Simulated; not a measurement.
**GaBr+ (doublet): one geometry, many settings**

What do other methods and options give for GaBr+ (doublet) at this geometry, and how long do they take?

Method: the settings change from run to run; program: unnamed code, Gaussian basis.

16 further runs of the same task are left out: 7 for a known fault of the program, 4 that didn't finish, 5 set aside as unsound or not needed. Runs told in other sessions of the task aren't counted.

## (1) The geometry

The geometry is a PBE0/def2-TZVP stationary point (not a proven minimum) of the parent state, kept for this charge and spin. No spin-orbit coupling is included. The filled d shell of Ga, Br may be among the frozen orbitals whatever the setting's name suggests.

2 atoms, charge 1, spin multiplicity 2.

Atoms are counted from 1 here; the program's logs count them from 0.

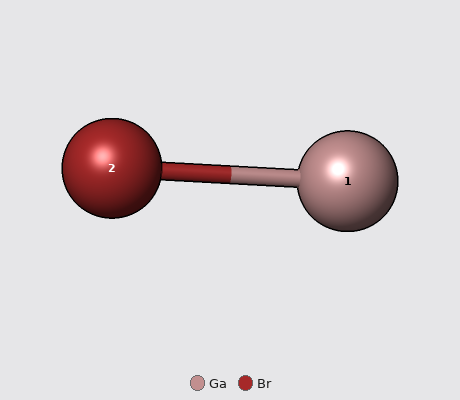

The geometry (gallium pink, bromine red); atoms are numbered from 1 in the order of the file.

## (2) CCSD(T) on UHF/cc-pVDZ

The input, in.yaml:

```yaml
crystal:
  periodic: [false, false, false]
  atoms:
    - {symbol: Ga, position_ang: [0.000000, 0.000000, 0.000000]}
    - {symbol: Br, position_ang: [0.000000, 0.000000, 2.532600]}
basis:
  gaussian: {orbitals: cc-pVDZ}
total_charge: 1
magnetization: {spin_polarized: true, initial_magnetization: 1}
correlation: {method: ccsd_t, electrons: valence}
scf: {lower_state_search: off}
```

Run with:

```bash
$ dft run in.yaml --threads 1 --pin off --events-out ev --progress --plain --max-ram 2393MiB
```

Output:

```text
Functional definition: HF
  name "HF"
  cite "Fock, Z. Phys. 61, 126 (1930) doi:10.1007/BF01340294"
  parent pbe
  exchange = exact_x
  correlation = 0
these checks for a lower state are left out or cut short: stability, starts, cluster_reference, orbital_swaps, neighbouring_geometries, increment
639 factors; integrals over basis functions are off by at most 6.5e-4 eV
mean field evaluation 1: about -122321.2439 eV, gradient 1.9e1 eV
mean field evaluation 2: about -122321.2461 eV, gradient 1.9e1 eV
mean field evaluation 4: about -122324.6593 eV, gradient 2.4e0 eV
mean field evaluation 8: about -122324.8461 eV, gradient 1.4e-1 eV
mean field -122324.84765115 eV, -4495.3552364201 hartree, gradient 1.4e-6 eV, S^2 0.815740; 0 other end points of the search recorded, 0 dependent functions left out
18 core orbitals not correlated: weight in the atoms' cores, before any rotation towards them, 1.000 or more for the frozen orbitals, at most 0.000 for the correlated occupied ones
reference -122324.84765115 eV, -4495.3552364201 hartree; 15, 14 occupied and 21, 22 virtual orbitals, 639 factors
second order -4.28467829 eV of doubles, -0.00000000 eV of singles
cycle   1  -4.65173681 eV  change   -3.7e-1 eV  update   7.2e-2
cycle   2  -4.85998920 eV  change   -2.1e-1 eV  update   3.3e-2
cycle   3  -4.91472553 eV  change   -5.5e-2 eV  update   1.7e-2
cycle   4  -4.91482796 eV  change   -1.0e-4 eV  update   5.7e-3
cycle   5  -4.91548536 eV  change   -6.6e-4 eV  update   2.4e-3
cycle   6  -4.91549982 eV  change   -1.4e-5 eV  update   1.1e-3
cycle   7  -4.91538805 eV  change    1.1e-4 eV  update   5.9e-4
cycle   8  -4.91540213 eV  change   -1.4e-5 eV  update   2.1e-4
cycle   9  -4.91535245 eV  change    5.0e-5 eV  update   9.0e-5
cycle  10  -4.91533250 eV  change    2.0e-5 eV  update   3.6e-5
perturbative correction -0.14134752 eV, -0.0051944256 hartree
Total energy: -122329.90433117 eV, -4495.5410659832 hartree
Checks for a lower state left out: stability, starts, cluster_reference, orbital_swaps, neighbouring_geometries, increment
```

Run time: 3.3 s. Hardware: 1 thread of AMD EPYC 7B13, shared host.

From the report: ⟨S²⟩ of the determinant 0.816 (pure doublet: 0.75); correlation -5.0567 eV; T1 0.014; largest double amplitude 0.09.

## (3) CASCI(3,2)/cc-pVDZ

The input, in.yaml:

```yaml
crystal:
  periodic: [false, false, false]
  atoms:
    - {symbol: Ga, position_ang: [0.000000, 0.000000, 0.000000]}
    - {symbol: Br, position_ang: [0.000000, 0.000000, 2.532600]}
basis:
  gaussian: {orbitals: cc-pVDZ}
total_charge: 1
magnetization: {spin_polarized: false, initial_magnetization: 1}
correlation: {active_space: {window: {electrons: 3, orbitals: 2}, fixed_orbitals: true, states: [{multiplicity: 2, weights: [1, 1]}]}}
accuracy: high
scf: {lower_state_search: off}
output: {forces: true}
```

Same command.

Output:

```text
Functional definition: HF
  name "HF"
  cite "Fock, Z. Phys. 61, 126 (1930) doi:10.1007/BF01340294"
  parent pbe
  exchange = exact_x
  correlation = 0
these checks for a lower state are left out or cut short: starts, cluster_reference, orbital_swaps, neighbouring_geometries, increment
1001 factors; integrals over basis functions are off by at most 4.6e-9 eV
mean field evaluation 1: about -122321.1077 eV, gradient 2.4e1 eV
mean field evaluation 2: about -122321.1497 eV, gradient 2.4e1 eV
mean field evaluation 4: about -122324.5157 eV, gradient 1.8e0 eV
mean field evaluation 8: about -122324.5462 eV, gradient 1.7e-1 eV
mean field evaluation 16: about -122324.5501 eV, gradient 8.8e-9 eV
mean field -122324.55006289 eV, -4495.3443002534 hartree, gradient 3.4e-8 eV, S^2 0.750000; 0 other end points of the search recorded, 0 dependent functions left out
reference -122324.55006289 eV, -4495.3443002534 hartree; 33, 32 occupied and 21, 22 virtual orbitals, 1001 factors
state -122324.55006289 eV, -4495.3443002534 hartree
state -122323.83744379 eV, -4495.3181119844 hartree
the calculation of the forces begins
WARN: the results are in doubt because the space or a class takes a part of the degenerate orbitals at -17.3082 eV
Total energy: -122324.19375334 eV, -4495.3312061189 hartree
Atom 0 at     0.000000     0.000000     0.000000 Å, force     0.000000     0.000000    -7.010905 eV/Å
Atom 1 at     0.000000     0.000000     2.532600 Å, force    -0.000000    -0.000000     7.010905 eV/Å
Dipole moment:    -0.000000    -0.000000    -0.052747 e Å
In doubt: the space or a class takes a part of the degenerate orbitals at -17.3082 eV
Checks for a lower state left out: starts, cluster_reference, orbital_swaps, neighbouring_geometries, increment
```

Run time: 5.5 s. Hardware: 1 thread of AMD EPYC 7B13, shared host.

From the report: 1 determinant; active occupations (of the averaged states) 1.50, 1.50. Mind the lines of doubt at the end of the log.

## (4) MP2 on ROHF/cc-pVDZ

The input, in.yaml:

```yaml
crystal:
  periodic: [false, false, false]
  atoms:
    - {symbol: Ga, position_ang: [0.000000, 0.000000, 0.000000]}
    - {symbol: Br, position_ang: [0.000000, 0.000000, 2.532600]}
basis:
  gaussian: {orbitals: cc-pVDZ}
total_charge: 1
magnetization: {spin_polarized: false, initial_magnetization: 1}
correlation: {method: mp2, electrons: outside_noble_gas}
```

Same command.

Output:

```text
Functional definition: HF
  name "HF"
  cite "Fock, Z. Phys. 61, 126 (1930) doi:10.1007/BF01340294"
  parent pbe
  exchange = exact_x
  correlation = 0
639 factors; integrals over basis functions are off by at most 6.5e-4 eV
mean field evaluation 1: about -122321.1550 eV, gradient 2.4e1 eV
mean field evaluation 2: about -122321.1571 eV, gradient 2.4e1 eV
mean field evaluation 4: about -122324.5192 eV, gradient 1.8e0 eV
mean field evaluation 8: about -122324.5500 eV, gradient 4.6e-2 eV
mean field evaluation 16: about -122324.4205 eV, gradient 1.8e-2 eV
mean field evaluation 32: about -122324.2616 eV, gradient 3.1e0 eV
mean field evaluation 64: about -122324.4193 eV, gradient 3.7e-1 eV
mean field -122324.54998942 eV, -4495.3442975530 hartree, gradient 8.8e-6 eV, S^2 0.750000; 9 other end points of the search recorded, 0 dependent functions left out
mean field evaluation 96: about -122324.5195 eV, gradient 2.8e-4 eV
28 core orbitals not correlated: weight in the atoms' cores, before any rotation towards them, 0.998 or more for the frozen orbitals, at most 0.002 for the correlated occupied ones
reference -122324.54998942 eV, -4495.3442975530 hartree; 5, 4 occupied and 21, 22 virtual orbitals, 639 factors
second order -3.76346274 eV of doubles, -0.12950362 eV of singles
Total energy: -122328.44295578 eV, -4495.4873614282 hartree
```

Run time: 7 s. Hardware: 1 thread of AMD EPYC 7B13, shared host.

## (5) CISD/cc-pVDZ

in.yaml: that of step 4 with these lines changed.

```diff
@@ -9,2 +9,4 @@
 magnetization: {spin_polarized: false, initial_magnetization: 1}
-correlation: {method: mp2, electrons: outside_noble_gas}
+correlation: {active_space: {ras: {orbitals: [4, 1, 21], electrons: 9, max_holes: 2, max_particles: 2}, fixed_orbitals: true}}
+accuracy: high
+output: {forces: true}
```

Launched as before.

Output:

```text
Functional definition: HF
  name "HF"
  cite "Fock, Z. Phys. 61, 126 (1930) doi:10.1007/BF01340294"
  parent pbe
  exchange = exact_x
  correlation = 0
1001 factors; integrals over basis functions are off by at most 4.6e-9 eV
mean field evaluation 1: about -122321.1077 eV, gradient 2.4e1 eV
mean field evaluation 2: about -122321.1497 eV, gradient 2.4e1 eV
mean field evaluation 4: about -122324.5157 eV, gradient 1.8e0 eV
mean field evaluation 8: about -122324.5462 eV, gradient 1.7e-1 eV
mean field evaluation 16: about -122324.5501 eV, gradient 8.8e-9 eV
mean field evaluation 32: about -122324.4206 eV, gradient 7.1e-8 eV
mean field evaluation 64: about -122324.5284 eV, gradient 4.5e-1 eV
mean field evaluation 96: about -122324.4528 eV, gradient 3.3e0 eV
mean field evaluation 128: about -122324.4206 eV, gradient 1.6e-4 eV
mean field -122324.55006289 eV, -4495.3443002534 hartree, gradient 3.4e-8 eV, S^2 0.750000; 12 other end points of the search recorded, 0 dependent functions left out
reference -122324.55006289 eV, -4495.3443002534 hartree; 33, 32 occupied and 21, 22 virtual orbitals, 1001 factors
state -122328.73777772 eV, -4495.4981959347 hartree
the calculation of the forces begins
Total energy: -122328.73777772 eV, -4495.4981959347 hartree
Atom 0 at     0.000000     0.000000     0.000000 Å, force     0.000000     0.000000     1.304790 eV/Å
Atom 1 at     0.000000     0.000000     2.532600 Å, force    -0.000000    -0.000000    -1.304790 eV/Å
Dipole moment:    -0.000000     0.000000    -1.151211 e Å
```

It took 10 s on 1 thread of AMD EPYC 7B13, shared host.

From the report: 4,970 determinants.

## (6) CCSDT(Q)/cc-pVDZ

The input, in.yaml:

```yaml
crystal:
  periodic: [false, false, false]
  atoms:
    - {symbol: Ga, position_ang: [0.000000, 0.000000, 0.000000]}
    - {symbol: Br, position_ang: [0.000000, 0.000000, 2.532600]}
basis:
  gaussian: {orbitals: cc-pVDZ}
total_charge: 1
magnetization: {spin_polarized: false, initial_magnetization: 1}
hamiltonian: {xc: {name: PBE}}
correlation: {method: ccsdt_q, electrons: outside_noble_gas}
scf: {omitted_lower_state_checks: [cluster_reference]}
```

Same command.

Output:

```text
Functional definition: PBE
  name "PBE"
  cite "Perdew, Burke & Ernzerhof, Phys. Rev. Lett. 77, 3865 (1996) doi:10.1103/PhysRevLett.77.3865"
  parent pbe
  parameter kappa = 0.804
  parameter beta = 0.06672455060314922
  exchange = pbe_x(kappa = kappa, mu = beta*pi^2/3)
  correlation = pbe_c(beta = beta)
these checks for a lower state are left out or cut short: cluster_reference
1040 factors; integrals over basis functions are off by at most 1.8e-7 eV
mean field evaluation 1: about -122388.5594 eV, gradient 3.8e1 eV
mean field evaluation 2: about -122388.5585 eV, gradient 3.8e1 eV
mean field evaluation 4: about -122395.5685 eV, gradient 9.5e0 eV
mean field evaluation 8: about -122395.2976 eV, gradient 9.9e0 eV
mean field evaluation 16: about -122396.3813 eV, gradient 1.4e-3 eV
mean field evaluation 32: about -122395.9466 eV, gradient 1.2e0 eV
mean field evaluation 64: about -122351.5934 eV, gradient 4.3e1 eV
mean field -122396.38131328 eV, -4497.9840500160 hartree, gradient 1.2e-6 eV, S^2 0.750000; 5 other end points of the search recorded, 0 dependent functions left out
28 core orbitals not correlated: weight in the atoms' cores, before any rotation towards them, 0.998 or more for the frozen orbitals, at most 0.001 for the correlated occupied ones
reference -122323.84950284 eV, -4495.3185551461 hartree; 5, 4 occupied and 21, 22 virtual orbitals, 1040 factors
second order -3.95232048 eV of doubles, -0.32957317 eV of singles
cycle   1  -4.50101076 eV  change   -2.2e-1 eV  update   8.3e-2
cycle   2  -4.68526050 eV  change   -1.8e-1 eV  update   5.0e-2
cycle   3  -4.82461798 eV  change   -1.4e-1 eV  update   1.9e-2
cycle   4  -4.82549686 eV  change   -8.8e-4 eV  update   6.2e-3
cycle   5  -4.82599099 eV  change   -4.9e-4 eV  update   3.9e-3
cycle   6  -4.82749594 eV  change   -1.5e-3 eV  update   1.7e-3
cycle   7  -4.82824984 eV  change   -7.5e-4 eV  update   8.7e-4
cycle   8  -4.82806194 eV  change    1.9e-4 eV  update   4.4e-4
cycle   9  -4.82803012 eV  change    3.2e-5 eV  update   2.3e-4
cycle  10  -4.82794391 eV  change    8.6e-5 eV  update   9.9e-5
cycle  11  -4.82792286 eV  change    2.1e-5 eV  update   4.5e-5
cycle  12  -4.82793159 eV  change   -8.7e-6 eV  update   2.1e-5
cycle  13  -4.82793296 eV  change   -1.4e-6 eV  update   1.1e-5
cycle  14  -4.82793760 eV  change   -4.6e-6 eV  update   6.1e-6
cycle  15  -4.82794000 eV  change   -2.4e-6 eV  update   3.3e-6
cycle  16  -4.82794051 eV  change   -5.1e-7 eV  update   2.1e-6
cycle  17  -4.82794133 eV  change   -8.2e-7 eV  update   1.0e-6
perturbative correction -0.01349426 eV, -0.0004959048 hartree
Total energy: -122328.69093842 eV, -4495.4964746223 hartree
Checks for a lower state left out: cluster_reference
```

It took 12 s on 1 thread of AMD EPYC 7B13, shared host.

From the report: correlation -4.8414 eV; T1 0.027; largest double amplitude 0.10. The orbitals are Kohn-Sham ones, so correlation energy and T1 don't compare with those on Hartree-Fock orbitals.

## (7) CCSDT(Q)/B on ROHF/cc-pVDZ

The input, in.yaml:

```yaml
crystal:
  periodic: [false, false, false]
  atoms:
    - {symbol: Ga, position_ang: [0.000000, 0.000000, 0.000000]}
    - {symbol: Br, position_ang: [0.000000, 0.000000, 2.532600]}
basis:
  gaussian: {orbitals: cc-pVDZ, fitting: {mean_field: def2-universal-jkfit}}
total_charge: 1
magnetization: {spin_polarized: false, initial_magnetization: 1}
hamiltonian: {pseudopotentials: {relativity: none}}
correlation: {method: ccsdt_q_b, electrons: outside_noble_gas}
output: {forces: true}
```

Same command.

Output:

```text
Functional definition: HF
  name "HF"
  cite "Fock, Z. Phys. 61, 126 (1930) doi:10.1007/BF01340294"
  parent pbe
  exchange = exact_x
  correlation = 0
532 factors; integrals over basis functions are off by at most 5.7e-2 eV
mean field evaluation 1: about -122321.1527 eV, gradient 2.4e1 eV
mean field evaluation 2: about -122322.6810 eV, gradient 2.2e1 eV
mean field evaluation 4: about -122324.5377 eV, gradient 6.8e-1 eV
mean field evaluation 8: about -122324.5467 eV, gradient 2.8e-6 eV
mean field evaluation 16: about -122324.5456 eV, gradient 7.4e-2 eV
mean field evaluation 32: about -122324.5412 eV, gradient 1.8e-1 eV
mean field evaluation 64: about -122324.4173 eV, gradient 8.4e-7 eV
mean field evaluation 96: about -122320.3079 eV, gradient 6.2e-3 eV
mean field evaluation 128: about -122320.3079 eV, gradient 2.8e-4 eV
mean field -122324.54672790 eV, -4495.3441776946 hartree, gradient 2.8e-6 eV, S^2 0.750000; 10 other end points of the search recorded, 0 dependent functions left out
mean field evaluation 160: about -122319.1481 eV, gradient 8.1e0 eV
determinant -122324.54672790 eV, -4495.3441776946 hartree, with singles and doubles -122329.00652716 eV, -4495.5080722943 hartree
determinant -122324.41726497 eV, -4495.3394200195 hartree, with singles and doubles -122328.62475544 eV, -4495.4940424426 hartree
determinant -122324.54672790 eV, -4495.3441776946 hartree, with singles and doubles -122329.00616918 eV, -4495.5080591388 hartree
determinant -122324.41726497 eV, -4495.3394200195 hartree, with singles and doubles -122328.62474047 eV, -4495.4940418924 hartree
mean field evaluation 192: about -122324.5467 eV, gradient 3.2e-6 eV
28 core orbitals not correlated: weight in the atoms' cores, before any rotation towards them, 0.998 or more for the frozen orbitals, at most 0.002 for the correlated occupied ones
reference -122324.54672790 eV, -4495.3441776946 hartree; 5, 4 occupied and 21, 22 virtual orbitals, 532 factors
second order -3.76334286 eV of doubles, -0.12950222 eV of singles
cycle   1  -4.27696394 eV  change   -3.8e-1 eV  update   7.4e-2
cycle   2  -4.48322028 eV  change   -2.1e-1 eV  update   3.5e-2
cycle   3  -4.58731119 eV  change   -1.0e-1 eV  update   2.3e-2
cycle   4  -4.58601405 eV  change    1.3e-3 eV  update   9.1e-3
cycle   5  -4.58894698 eV  change   -2.9e-3 eV  update   6.3e-3
cycle   6  -4.59175176 eV  change   -2.8e-3 eV  update   3.3e-3
cycle   7  -4.59163294 eV  change    1.2e-4 eV  update   1.7e-3
cycle   8  -4.59087777 eV  change    7.6e-4 eV  update   7.4e-4
cycle   9  -4.59090775 eV  change   -3.0e-5 eV  update   3.2e-4
cycle  10  -4.59079769 eV  change    1.1e-4 eV  update   1.5e-4
cycle  11  -4.59082726 eV  change   -3.0e-5 eV  update   7.7e-5
cycle  12  -4.59083668 eV  change   -9.4e-6 eV  update   3.5e-5
cycle  13  -4.59084317 eV  change   -6.5e-6 eV  update   2.1e-5
cycle  14  -4.59084902 eV  change   -5.8e-6 eV  update   1.1e-5
cycle  15  -4.59085248 eV  change   -3.5e-6 eV  update   5.2e-6
cycle  16  -4.59085281 eV  change   -3.4e-7 eV  update   3.0e-6
cycle  17  -4.59085284 eV  change   -2.3e-8 eV  update   1.6e-6
cycle  18  -4.59085249 eV  change    3.5e-7 eV  update   9.0e-7
cycle  19  -4.59085273 eV  change   -2.5e-7 eV  update   3.8e-7
cycle  20  -4.59085300 eV  change   -2.6e-7 eV  update   2.3e-7
perturbative correction -0.01047494 eV, -0.0003849469 hartree
the calculation of the forces begins
Total energy: -122329.14805584 eV, -4495.5132733774 hartree
Atom 0 at     0.000000     0.000000     0.000000 Å, force    -0.000000    -0.000000     1.086964 eV/Å
Atom 1 at     0.000000     0.000000     2.532600 Å, force     0.000000     0.000000    -1.086964 eV/Å
Dipole moment:     0.000000    -0.000000    -1.077092 e Å
```

Run time: 47 s. Hardware: 1 thread of AMD EPYC 7B13, shared host; peak memory 0.45 GiB.

From the report: correlation -4.6013 eV; T1 0.031; largest double amplitude 0.11.

## (8) The runs in one table

Where basis and cores are those of an earlier UCCSDT(Q)/cc-pVDZ run (-122329.1575 eV), and the records show the same count of frozen orbitals and kind of state, the miss against it is given; a blank cell means that this couldn't be shown. † marks a result that the program doubts.

| level | correlated | functions | energy (eV) | from UCCSDT(Q) (meV) | time |
| --- | --- | --- | --- | --- | --- |
| CCSD(T) on UHF/cc-pVDZ | valence | 54 | -122329.9043 |  | 3.3 s |
| CASCI(3,2)/cc-pVDZ (mean of several states) † |  | 54 | -122324.1938 |  | 5.5 s |
| MP2 on ROHF/cc-pVDZ | outside noble gas | 54 | -122328.4430 | 714.6 | 7 s |
| CISD/cc-pVDZ | outside noble gas | 54 | -122328.7378 | 419.7 | 10 s |
| CCSDT(Q)/cc-pVDZ (on PBE orbitals) | outside noble gas | 54 | -122328.6909 | 466.6 | 12 s |
| CCSDT(Q)/B on ROHF/cc-pVDZ | outside noble gas | 54 | -122329.1481 |  | 47 s |

## (9) Summary of results

| quantity | value |
| --- | --- |
| runs | 6 |
| quickest | CCSD(T) on UHF/cc-pVDZ, 3.3 s |
| slowest | CCSDT(Q)/B on ROHF/cc-pVDZ, 47 s |

Total energies in different bases, with other cores or another treatment of relativity can't be set against each other. «valence» and «outside noble gas» are the program's key words; the logs give how many orbitals each freezes, and for Ga to Kr the 3d shell needn't follow the word's plain sense. CCSDT(Q)/B on ROHF/cc-pVDZ took 14 times as long as CCSD(T) on UHF/cc-pVDZ; the jobs differ in more than the method. Among the correlated runs with a miss given, it spans +420 to +715 meV. Cores frozen from Kohn-Sham orbitals shift the total energy.
